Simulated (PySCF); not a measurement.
# PH3 (phosphine): M06-2X/6-31G

Aim: the energy change on altering one bond length of PH3 (phosphine) at M06-2X/6-31G, from 2 runs. Input form: a Python script.

The calculation is run with PySCF 2.14.0.

6 further runs of the same task are left out: 6 set aside as unsound or not needed.

**What was measured.**

From NIST CCCBDB, for the gas: dipole moment 0.58 D.

The results are compared with them further down.

## (1) The system as given

PH3: 4 atoms, total charge 0, spin state singlet. SMILES: `P`. The shape is that of a PBE0-D4/def2-TZVP optimisation.

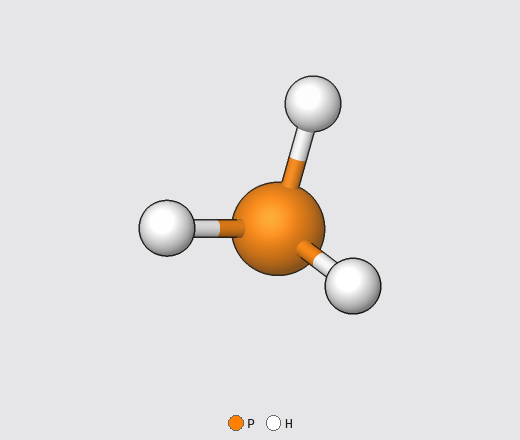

The structure, seen from a chosen angle (phosphorus orange, hydrogen white).

## (2) The energy at M06-2X/6-31G

Contents of job.py:

```python
# P
from pyscf import gto, dft

mol = gto.M(
    atom='''
P      0.653845    -0.616996    -0.628901
H      1.192228    -0.064251     1.940749
H     -1.900120    -1.252888    -0.108092
H      0.054235     1.934135    -1.203567
''',
    charge=0,
    unit='bohr',
    max_memory=1860,
    verbose=3,
    basis='6-31g',
)

mf = dft.RKS(mol, xc='m06-2x')
mf.conv_tol = 1e-10
mf.grids.level = 5
mf.kernel()
if not mf.converged:
    mf = mf.newton().run(mf.mo_coeff, mf.mo_occ)

e_tot = mf.e_tot
print(f'total energy: {e_tot:.8f} hartree')
```

Launch:

```console
OMP_NUM_THREADS=1 python job.py
```

Output:

```text
converged SCF energy = -343.04283235742
total energy: -343.04283236 hartree
```

It took 2 s on 1 thread of Arm Neoverse V2, shared host; peak memory 0.18 GiB.

## (3) The distorted shape, same level

Contents of job.py:

```python
from pyscf import gto, dft

mol = gto.M(
    atom='''
P        0.726755      -1.946477       0.032115
H        1.011655      -1.653977       1.391915
H       -0.624745      -2.282977       0.307715
H        0.028700       1.023500      -0.636900
''',
    max_memory=1860,
    verbose=3,
    basis='6-31g',
)

myscf = dft.RKS(mol)
myscf.xc = 'm06-2x'
myscf.conv_tol = 1e-10
myscf.grids.level = 5
myscf.kernel()
if not myscf.converged:
    myscf = myscf.newton().run(myscf.mo_coeff, myscf.mo_occ)

energy = myscf.e_tot
print(f'total energy: {energy:.8f} hartree')
```

Launch:

```console
OMP_NUM_THREADS=1 python job.py
```

Output:

```text
converged SCF energy = -342.877805762642
total energy: -342.87780576 hartree
```

It took 2.3 s on 1 thread of Arm Neoverse V2, shared host; peak memory 0.18 GiB.

## (4) Results

At M06-2X/6-31G:

| quantity | value |
| --- | --- |
| first shape: total energy | -343.04283 Eh |
| first shape: dipole moment | 1.41 D |
| first shape: HOMO energy | -8.71 eV |
| first shape: LUMO energy | 2.18 eV |
| first shape: HOMO–LUMO gap | 10.89 eV |
| distorted shape: total energy | -342.87781 Eh |
| distorted shape: dipole moment | 1.64 D |
| distorted shape: HOMO energy | -7.59 eV |
| distorted shape: LUMO energy | -3.62 eV |
| distorted shape: HOMO–LUMO gap | 3.98 eV |
| energy change with the P1–H4 bond stretched from 1.420 to 3.123 Å | 4.491 eV |

What this shows: One bond (distorted shape) is far stretched, which a spin-restricted single reference describes badly; a broken-symmetry solution may lie lower. With the P1–H4 bond stretched from 1.420 to 3.123 Å the energy rises by 4.49 eV (104 kcal/mol). The first shape isn't relaxed at this level, so the change isn't measured from a minimum. A restricted reference can't describe the breaking bond well at this length. The measured dipole moment is 0.58 D (NIST CCCBDB); the computed value is 0.83 D (142 %) too high. Mulliken charges (distorted shape) run from -0.04 on H2 to +0.11 on P1.
